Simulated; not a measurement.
Sr2Nb2O7 (Cmc2_1), computed twice by G0W0.

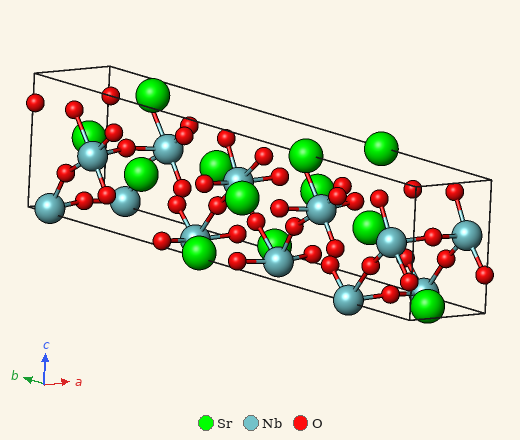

The structure (strontium green, niobium teal, oxygen red). Some periodic images of atoms are drawn too.

Symmetry: Cmc2_1, No. 36, orthorhombic system. Conventional cell: a = 3.933 Å, b = 26.726 Å, c = 5.683 Å, α = 90.00°, β = 90.00°, γ = 90.00°. Sr has 12 O at 2.54 to 2.98 Å nearest. Sr has 7 O at 2.44 to 3.03 Å nearest. Nb has 6 O at 1.83 to 2.23 Å nearest. Nearest to Nb lie 6 O at 1.84 to 2.19 Å. Nearest to O lie 2 Nb at 1.95 to 2.07 Å and 2 Sr at 2.54 Å. Nearest to O lie 1 Nb at 1.83 Å and 3 Sr at 2.51 to 2.65 Å. Farther neighbours and most contacts between anions are not listed.

```xyz
22
Lattice="1.9665 -13.3630 0.0000 1.9665 13.3630 0.0000 0.0000 0.0000 5.6830" Properties=species:S:1:pos:R:3 pbc="T T T"
Sr    1.9665   -1.3948    3.0410
Sr    1.9665    1.3948    0.1995
Sr    1.9665    5.6537    2.7707
Sr    1.9665   -5.6537    5.6122
Nb    1.9665    9.0695    2.9273
Nb    1.9665   -9.0695    0.0858
Nb    1.9665  -11.8510    3.0400
Nb    1.9665   11.8510    0.1985
O     1.9665   10.8629    1.8841
O     1.9665  -10.8629    4.7256
O     1.9665    7.9624    1.4674
O     1.9665   -7.9624    4.3089
O     1.9665   -1.2645    0.3304
O     1.9665    1.2645    3.1719
O     1.9665  -13.2035    1.6062
O     1.9665   13.2035    4.4477
O     1.9665  -10.4904    1.8024
O     1.9665   10.4904    4.6439
O     1.9665    4.0039    0.2344
O     1.9665   -4.0039    3.0759
O     1.9665   -7.6840    1.3345
O     1.9665    7.6840    4.1760
```

Geometry: measured cell, ions relaxed with LDA. The runs that relaxed it are not among those shown. PAW set soft_2, made with PBE.

The first (start LDA, 4×4×2 mesh, 414 empty bands, screening to 72 eV, plasmon pole; 1 × NVIDIA GB200 (shared by 2 runs) with 24 threads of Arm Neoverse V2, shared host) gave, on its mesh: starting gap 2.65 eV, G0W0 gap 4.31 eV, RPA ε∞ (mean) 4.76, 34 s.

Question: The second changes files from default PAW to hard PAW and frequency model from plasmon pole to contour deformation. What does it give?

It gave: starting gap 2.65 eV, G0W0 gap 4.27 eV, RPA ε∞ (mean) 4.76, 66 s. The G0W0 gap moves by −0.04 eV, −0.004 eV from the start and −0.04 eV from the correction. Σc changes by −0.04 eV at the valence top and −0.07 eV at the conduction bottom, and Σx − Vxc between them by −0.003 eV.

Limits: not at the basis limit; no spin-orbit coupling; coarse k mesh.

[Paths, hosts, dates, memory and timing lines, banners, echoed tables and standing remarks are left out of the program output.]

[Logs are printed without paths, hosts, clocks, repeated set-up lines and the standing remarks that a program may print on its own settings, such as how far it seeks lower states.]

[Runs of the session that timed out or met a known fault of the program may be left out.]

[Cells called generated may have been cut or substituted from an entry of the Crystallography Open Database or the Materials Project.]

[Hosts, paths, dates, database ids (printed as entryN), source tags and the programs' standing remarks are cut or masked in the printed files.]
